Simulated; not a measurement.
## Single-point calculation of AlH₂OF₂ (charge +1)

AlH₂OF₂, charge +1, computed with RKS wB97M-V/def2-TZVPP.

The geometry comes from this level: PBE0-D4/def2-TZVP.

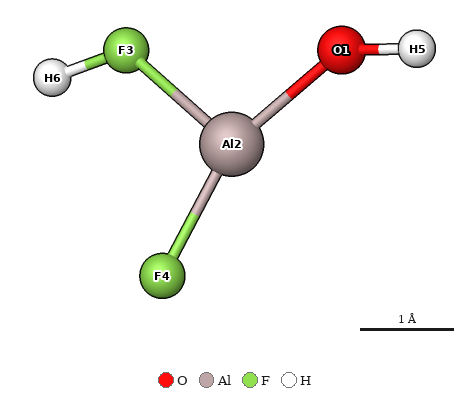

The structure as given in the input (ball-and-stick view, seen at a tilt; atoms are numbered from 1 in the order of the input). Sticks mark near contacts. Bond lengths as drawn: Al–F 1.61 to 1.85 Å, Al–O 1.62 Å, F–H 0.94 Å and H–O 0.96 Å.

The input:
```yaml
crystal:
  periodic: [false, false, false]
  atoms:
    - {symbol: O, position_ang: [1.553283, 0.004364, 0.187241]}
    - {symbol: Al, position_ang: [0.018122, -0.462666, -0.025710]}
    - {symbol: F, position_ang: [-0.954550, 1.113208, -0.047806]}
    - {symbol: F, position_ang: [-1.145865, -1.551696, -0.231500]}
    - {symbol: H, position_ang: [2.430923, -0.367211, 0.270535]}
    - {symbol: H, position_ang: [-1.889161, 1.195563, -0.155364]}
basis:
  gaussian: {orbitals: def2-TZVPP}
total_charge: 1
hamiltonian: {xc: {name: wB97M-V}}
```

Run as:
```bash
dft run in.yaml --threads 2 --pin off --events-out ev --progress --plain --max-ram 4352MiB
```

The program's output:
```
Functional definition: wB97M-V
  name "wB97M-V"
  cite "Mardirossian & Head-Gordon, J. Chem. Phys. 144, 214110 (2016) doi:10.1063/1.4952647"
  cite "Becke, J. Chem. Phys. 107, 8554 (1997) doi:10.1063/1.475007"
  cite "Vydrov & Van Voorhis, J. Chem. Phys. 133, 244103 (2010) doi:10.1063/1.3521275"
  # Of w^i u^j: cxij and so on, Table III.
  parameter omega = 0.3/bohr
  parameter cx = 0.15
  parameter cx01 = 1.007
  parameter cx10 = 0.259
  parameter css00 = 0.443
  parameter css04 = -1.437
  parameter css10 = -4.535
  parameter css20 = -3.390
  parameter css43 = 4.278
  parameter cos00 = 1.000
  parameter cos10 = 1.358
  parameter cos20 = 2.924
  parameter cos21 = -8.812
  parameter cos60 = -1.390
  parameter cos61 = 9.142
  parameter b = 6.0
  parameter c = 0.01
  gx(w, u) = 1 - cx + cx01*u + cx10*w
  gss(w, u) = css00 + css04*u^4 + css10*w + css20*w^2 + css43*w^4*u^3
  gos(w, u) = cos00 + cos10*w + (cos20 + cos21*u)*w^2 + (cos60 + cos61*u)*w^6
  exchange = spin_sum(e_x_unif_sr(omega)*gx(b97_w, b97_u_x)) + cx*exact_x_sr(omega) + exact_x_lr(omega)
  correlation = spin_sum(e_c_pw_mod_same_spin*gss(b97_w, b97_u_same))
      + integral(e_c_pw_mod_opposite_spin*gos(b97_w_opposite, b97_u_opposite)) + vv10(b, c)
853 factors; their error is unknown
186 factors; integrals over basis functions are off by at most 8.1e-6 eV
mean field evaluation 1: about -14093.1156 eV, gradient 1.0e2 eV
mean field evaluation 2: about -14086.7980 eV, gradient 1.2e2 eV
mean field evaluation 4: about -14107.7319 eV, gradient 4.1e0 eV
mean field evaluation 8: about -14107.7556 eV, gradient 6.6e-2 eV
mean field evaluation 16: about -14107.7744 eV, gradient 1.6e-5 eV
mean field -14107.77442086 eV, -518.4511473735 hartree, gradient 1.6e-5 eV, S^2 0.000000; 0 other end points of the search recorded, 0 dependent functions left out
reference -14107.77446541 eV, -518.4511490109 hartree; 20, 20 occupied and 143, 143 virtual orbitals, 853 factors
Total energy: -14107.77446541 eV, -518.4511490109 hartree
```

Key numbers:

```tsv
quantity	value
outcome	converged
total energy	−14107.7745 eV
SCF solution under orbital rotations	stable
hardware	2 threads of Arm Neoverse V1, 23 GiB of memory available, shared host
wall time	6.5 s (CPU time 12 s)
peak memory	0.37 GiB
```
